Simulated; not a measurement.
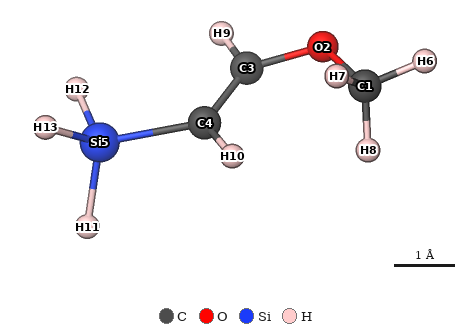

Figure 1. The structure as given in the input (ball-and-stick view, seen at a tilt; atoms are numbered from 1 in the order of the input). Bond lengths as drawn: C–C 1.34 Å, C–H 1.09 Å, C–O 1.34 to 1.41 Å, C–Si 1.84 Å and H–Si 1.49 Å.

**Single-point calculation of C$_{3}$H$_{8}$OSi**

The run: single-point calculation of C$_{3}$H$_{8}$OSi. Method and program: RKS r2SCAN-rvv10/pcseg-2.

The geometry comes from this level: PBE0-D4/def2-TZVP. Figures and captions count atoms from 1; the log counts them from 0 in places.

## Output
```
Functional definition: r2SCAN+rVV10
  name "r2SCAN+rVV10"
  cite "Furness, Kaplan, Ning, Perdew & Sun, J. Phys. Chem. Lett. 11, 8208 (2020) doi:10.1021/acs.jpclett.0c02405"
  cite "Furness, Kaplan, Ning, Perdew & Sun, J. Phys. Chem. Lett. 11, 9248 (2020) doi:10.1021/acs.jpclett.0c03077"
  cite "Vydrov & Van Voorhis, J. Chem. Phys. 133, 244103 (2010) doi:10.1063/1.3521275"
  cite "Sabatini, Gorni & de Gironcoli, Phys. Rev. B 87, 041108(R) (2013) doi:10.1103/PhysRevB.87.041108"
  cite "Ning et al., Phys. Rev. B 106, 075422 (2022) doi:10.1103/PhysRevB.106.075422"
  parent "r2scan"
  parameter k0 = 0.174
  parameter k1 = 0.065
  parameter a1 = 4.9479
  exchange = r2scan_x(k0 = k0, k1 = k1, a1 = a1)
  correlation = r2scan_c + rvv10(11.95, 0.0093)
4979 factors; integrals over basis functions are off by at most 2.2e-8 eV
mean field evaluation 1: about -13151.9407 eV, gradient 6.5e1 eV
mean field evaluation 2: about -13143.3928 eV, gradient 8.3e1 eV
mean field evaluation 4: about -13161.7429 eV, gradient 5.6e0 eV
mean field evaluation 8: about -13161.8173 eV, gradient 9.5e-1 eV
mean field evaluation 16: about -13161.8189 eV, gradient 3.6e-5 eV
mean field -13161.81894861 eV, -483.6879249600 hartree, gradient 6.1e-8 eV, S^2 0.000000; 0 other end points of the search recorded, 0 dependent functions left out
the calculation of the forces begins
reference -13161.81894993 eV, -483.6879250086 hartree; 24, 24 occupied and 242, 242 virtual orbitals, 4979 factors
Total energy: -13161.81894993 eV, -483.6879250086 hartree
Atom 0 at    -1.406140     1.765958     0.544215 Å, force    -0.228786     0.226289    -0.210573 eV/Å
Atom 1 at    -0.610435     1.010194     1.429576 Å, force     0.007327     0.064659     0.356873 eV/Å
Atom 2 at     0.129723     0.029516     0.895433 Å, force     0.172262    -0.188384     0.070042 eV/Å
Atom 3 at     0.219354    -0.338729    -0.387203 Å, force     0.025980    -0.075224    -0.216289 eV/Å
Atom 4 at     1.315001    -1.732299    -0.893536 Å, force     0.005267    -0.010880    -0.024960 eV/Å
Atom 5 at    -1.926846     2.503406     1.151975 Å, force     0.028953    -0.037811    -0.018254 eV/Å
Atom 6 at    -0.787672     2.274941    -0.202122 Å, force    -0.006357    -0.025335     0.015560 eV/Å
Atom 7 at    -2.135592     1.130215     0.032053 Å, force     0.028513     0.004177     0.009569 eV/Å
Atom 8 at     0.691651    -0.471463     1.678777 Å, force    -0.025742     0.032032     0.008110 eV/Å
Atom 9 at    -0.360169     0.189508    -1.138417 Å, force     0.006409    -0.005944     0.008240 eV/Å
Atom 10 at     0.547282    -2.828682    -1.546884 Å, force     0.023561     0.019540     0.012725 eV/Å
Atom 11 at     1.990370    -2.275355     0.316622 Å, force    -0.017949     0.014284    -0.031532 eV/Å
Atom 12 at     2.353870    -1.291911    -1.865688 Å, force    -0.019436    -0.017403     0.020490 eV/Å
Dipole moment:    -0.252134     0.290538    -0.030832 e Å
```

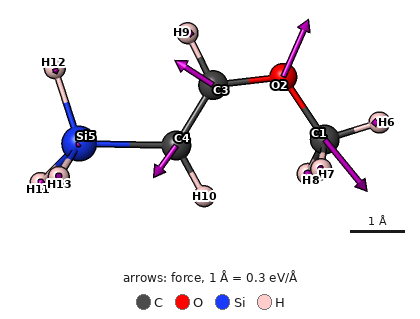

Figure 2. Forces on the atoms as pink arrows (ball-and-stick view, seen at a tilt; atoms are numbered from 1 in the order of the input); the smallest are left out. The largest act on C1 (0.38 eV/Å); O2 (0.36 eV/Å); C3 (0.26 eV/Å); C4 (0.23 eV/Å). The geometry is not a stationary point of this energy.

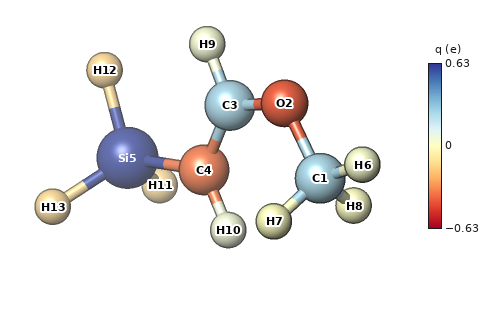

Figure 3. Mulliken charges, as the colour of each atom (ball-and-stick view, seen at a tilt; atoms are numbered from 1 in the order of the input; Mulliken charges depend strongly on the basis). By element: C −0.36 to +0.26, O −0.42, Si +0.60 and H −0.16 to +0.05 e.

This output came from the following input.

## Input file
```yaml
crystal:
  periodic: [false, false, false]
  atoms:
    - {symbol: C, position_ang: [-1.406140, 1.765958, 0.544215]}
    - {symbol: O, position_ang: [-0.610435, 1.010194, 1.429576]}
    - {symbol: C, position_ang: [0.129723, 0.029516, 0.895433]}
    - {symbol: C, position_ang: [0.219354, -0.338729, -0.387203]}
    - {symbol: Si, position_ang: [1.315001, -1.732299, -0.893536]}
    - {symbol: H, position_ang: [-1.926846, 2.503406, 1.151975]}
    - {symbol: H, position_ang: [-0.787672, 2.274941, -0.202122]}
    - {symbol: H, position_ang: [-2.135592, 1.130215, 0.032053]}
    - {symbol: H, position_ang: [0.691651, -0.471463, 1.678777]}
    - {symbol: H, position_ang: [-0.360169, 0.189508, -1.138417]}
    - {symbol: H, position_ang: [0.547282, -2.828682, -1.546884]}
    - {symbol: H, position_ang: [1.990370, -2.275355, 0.316622]}
    - {symbol: H, position_ang: [2.353870, -1.291911, -1.865688]}
basis:
  gaussian: {orbitals: pcseg-2}
hamiltonian: {xc: {name: r2SCAN}, dispersion: rvv10}
accuracy: high
output: {forces: true}
```

Launched with:
```bash
dft run in.yaml --threads 4 --pin off --events-out ev --progress --plain --max-ram 10444MiB
```

## Summary

- outcome: converged
- total energy: −13161.8189 eV
- SCF solution under orbital rotations: stable
- largest force (length of the vector): 0.385 eV/Å
- dipole moment: 1.85 D
- hardware: 4 threads of Arm Neoverse V2, 23 GiB of memory available, shared host
- wall time: 39 s (CPU time 2.5 min)
- peak memory: 2 GiB
